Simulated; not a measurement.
# CH₄Cl₃GaO: a short trajectory

What does CH₄Cl₃GaO do in its first 25 fs with a Nosé-Hoover thermostat, with the temperature set to 300 K?

The runs use an electronic-structure code, Gaussian basis; PBE/6-31G*.

### Step 1. The relaxed structure

An earlier PBE0-D4 in a triple-zeta def2 set relaxation fixed the geometry.

SMILES `C[OH+][Ga-]([Cl])([Cl])[Cl]`, 10 atoms, charge 0, spin multiplicity 1.

Atoms are counted from 1 here; the program's logs count them from 0.

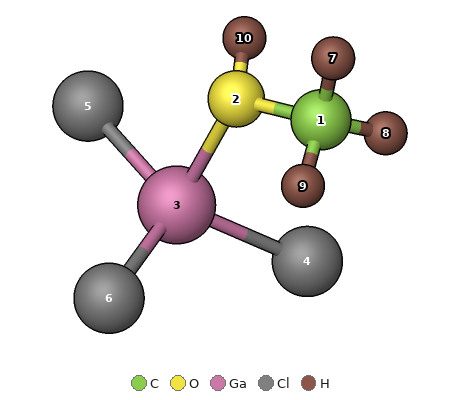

The structure; carbon green, oxygen yellow, gallium pink, chlorine grey, hydrogen brown; atoms are numbered from 1 in the order of the file.

### Step 2. Dynamics

in.yaml

```yaml
crystal:
  periodic: [false, false, false]
  atoms:
    - {symbol: C, position_ang: [0.375314, -1.177686, 0.790683]}
    - {symbol: O, position_ang: [0.762459, -0.023629, 0.024995]}
    - {symbol: Ga, position_ang: [-0.640438, 1.284561, -0.674759]}
    - {symbol: Cl, position_ang: [-2.068427, -0.083427, -1.522194]}
    - {symbol: Cl, position_ang: [0.662863, 2.284021, -2.057721]}
    - {symbol: Cl, position_ang: [-1.219195, 2.253243, 1.142591]}
    - {symbol: H, position_ang: [1.268237, -1.642568, 1.207327]}
    - {symbol: H, position_ang: [-0.184086, -1.878967, 0.171092]}
    - {symbol: H, position_ang: [-0.256840, -0.809244, 1.595648]}
    - {symbol: H, position_ang: [1.383315, -0.257404, -0.674861]}
basis:
  gaussian: {orbitals: "6-31G*"}
hamiltonian: {xc: {name: PBE}}
md: {timestep: 0.5 fs, n_steps: 50, ensemble: nvt_nose_hoover, temperature: 300, initial_velocities: maxwell_boltzmann, seed: 355}
```

Command:

```
dft run in.yaml --threads 4 --pin off --events-out ev --progress --plain --max-ram 11315MiB
```

The log of the run, cut to the lines that bear on the results:

```text
Functional definition: PBE
  name "PBE"
  cite "Perdew, Burke & Ernzerhof, Phys. Rev. Lett. 77, 3865 (1996) doi:10.1103/PhysRevLett.77.3865"
  parent pbe
[...]
1555 factors; their error is unknown
[...]
mean field -93064.16404564 eV, -3420.0449475212 hartree, gradient 1.9e-5 eV, S^2 0.000000; 0 other end points of the search recorded, 0 dependent functions left out
[...]
reference -93064.16409180 eV, -3420.0449492176 hartree; 50, 50 occupied and 80, 80 virtual orbitals, 1555 factors
md step     0: t =     0.00 fs  T =   300.0 K  F+E_penalty+E_count = -93064.16404564 eV  E_kin = 0.310224 eV  conserved = -93063.85382164 eV  (28 SCF iters)
[...]
md step    12: t =     6.00 fs  T =   239.5 K  F+E_penalty+E_count = -93064.10087674 eV  E_kin = 0.247714 eV  conserved = -93063.85323794 eV  (30 SCF iters)
[...]
md step    24: t =    12.00 fs  T =   275.2 K  F+E_penalty+E_count = -93064.13767070 eV  E_kin = 0.284592 eV  conserved = -93063.85351758 eV  (31 SCF iters)
[...]
md step    36: t =    18.00 fs  T =   208.5 K  F+E_penalty+E_count = -93064.06786575 eV  E_kin = 0.215606 eV  conserved = -93063.85324906 eV  (30 SCF iters)
[...]
md step    48: t =    24.00 fs  T =   198.2 K  F+E_penalty+E_count = -93064.05623416 eV  E_kin = 0.204996 eV  conserved = -93063.85310536 eV  (31 SCF iters)
[...]
md step    49: t =    24.50 fs  T =   205.0 K  F+E_penalty+E_count = -93064.06337523 eV  E_kin = 0.212000 eV  conserved = -93063.85333284 eV  (31 SCF iters)
[...]
md step    50: t =    25.00 fs  T =   213.7 K  F+E_penalty+E_count = -93064.07254949 eV  E_kin = 0.221006 eV  conserved = -93063.85359831 eV  (29 SCF iters)
Total energy: -93064.07259550 eV, -3420.0415867906 hartree
Atom 0 at     0.413259    -1.321304     0.766153 Å, force    -0.543252     0.007218    -0.627604 eV/Å
Atom 1 at     0.805040    -0.053235     0.117745 Å, force    -0.012865    -0.388177    -0.999737 eV/Å
Atom 2 at    -0.701100     1.307891    -0.659664 Å, force     0.835862     0.215724    -0.044101 eV/Å
Atom 3 at    -2.021905    -0.124473    -1.566704 Å, force    -0.275993    -0.166240    -0.096747 eV/Å
Atom 4 at     0.688514     2.289017    -2.099196 Å, force    -0.379964    -0.311313     0.439049 eV/Å
Atom 5 at    -1.202891     2.319885     1.171591 Å, force    -0.114415     0.058937     0.014458 eV/Å
Atom 6 at     1.210665    -2.070784     0.684811 Å, force     0.216759     0.121192    -0.090074 eV/Å
Atom 7 at    -0.544039    -1.752953     0.368724 Å, force     0.549126     0.451571    -0.047595 eV/Å
Atom 8 at     0.267119    -1.045101     1.799643 Å, force    -0.060634     0.096444     0.642267 eV/Å
Atom 9 at     1.233304    -0.227699    -0.773803 Å, force    -0.214623    -0.085355     0.810084 eV/Å
Dipole moment:     0.444196    -0.920627     0.296931 e Å
```

It took 98 s on 4 threads of Arm Neoverse V1, shared host.

### Step 3. The trajectory

One row in 4; energies are counted from the first frame:

| time (fs) | T (K) | potential (meV) | conserved (meV) | O2–Ga3 (Å) |
| --- | --- | --- | --- | --- |
| 0.0 | 300 | 0.0 | 0.00 | 2.042 |
| 2.0 | 271 | 31.1 | 0.59 | 2.052 |
| 4.0 | 265 | 36.0 | 0.18 | 2.061 |
| 6.0 | 240 | 63.2 | 0.58 | 2.071 |
| 8.0 | 251 | 51.0 | 0.42 | 2.081 |
| 10.0 | 279 | 21.9 | 0.22 | 2.092 |
| 12.0 | 275 | 26.4 | 0.30 | 2.102 |
| 14.0 | 258 | 44.1 | 0.38 | 2.112 |
| 16.0 | 243 | 60.1 | 0.25 | 2.123 |
| 18.0 | 209 | 96.2 | 0.57 | 2.135 |
| 20.0 | 218 | 86.7 | 0.37 | 2.147 |
| 22.0 | 222 | 82.4 | 0.14 | 2.158 |
| 24.0 | 198 | 107.8 | 0.72 | 2.169 |

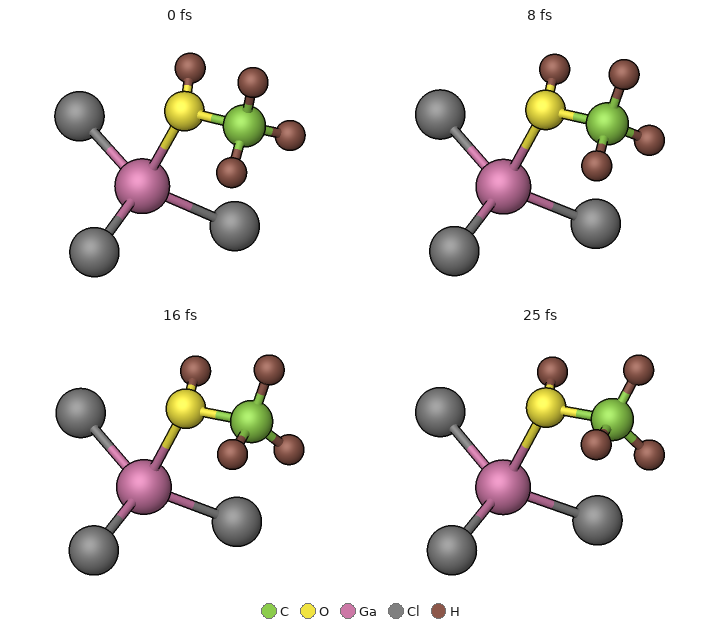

Four frames; sticks are those of the first frame.

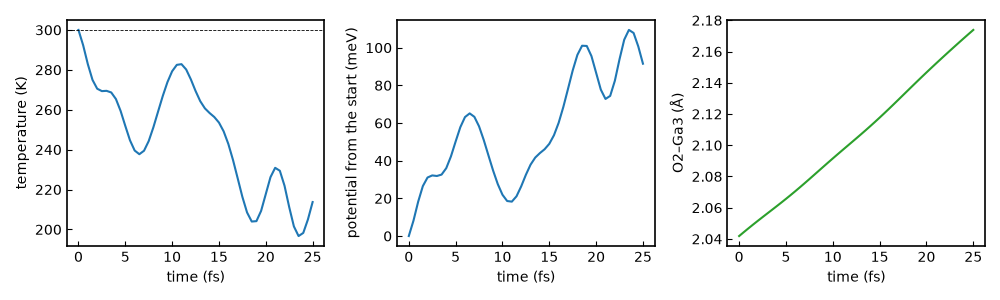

Temperature (the set value dashed), potential energy and the bond that swings most.

Positions (Å) and forces (eV/Å) at 25.0 fs:

```xyz
10

C     0.413   -1.321    0.766   -0.543    0.007   -0.628
O     0.805   -0.053    0.118   -0.013   -0.388   -1.000
Ga   -0.701    1.308   -0.660    0.836    0.216   -0.044
Cl   -2.022   -0.124   -1.567   -0.276   -0.166   -0.097
Cl    0.689    2.289   -2.099   -0.380   -0.311    0.439
Cl   -1.203    2.320    1.172   -0.114    0.059    0.014
H     1.211   -2.071    0.685    0.217    0.121   -0.090
H    -0.544   -1.753    0.369    0.549    0.452   -0.048
H     0.267   -1.045    1.800   -0.061    0.096    0.642
H     1.233   -0.228   -0.774   -0.215   -0.085    0.810
```

### Step 4. What came out

| quantity | value |
| --- | --- |
| length | 50 steps of 0.5 fs |
| temperature, first and last frame | 300, 214 K |
| temperature, second half | mean 227 K, from 197 to 269 K |
| swing of the potential | 109 meV |
| largest change of the conserved energy | 0.80 meV |
| range of O2–Ga3 | 2.042 to 2.174 Å |

From 300 K at the start the temperature swings between 197 and 300 K: with 10 atoms it has no steady value yet; energy flows between kinetic and potential parts, and any thermostat adds or takes heat. The conserved energy moves by 0.80 meV, 0.7 % of the potential's swing, so the step is short enough for this stretch. O2–Ga3 swings most, by 0.13 Å; no bond breaks. A run of 25 fs gives no averages.
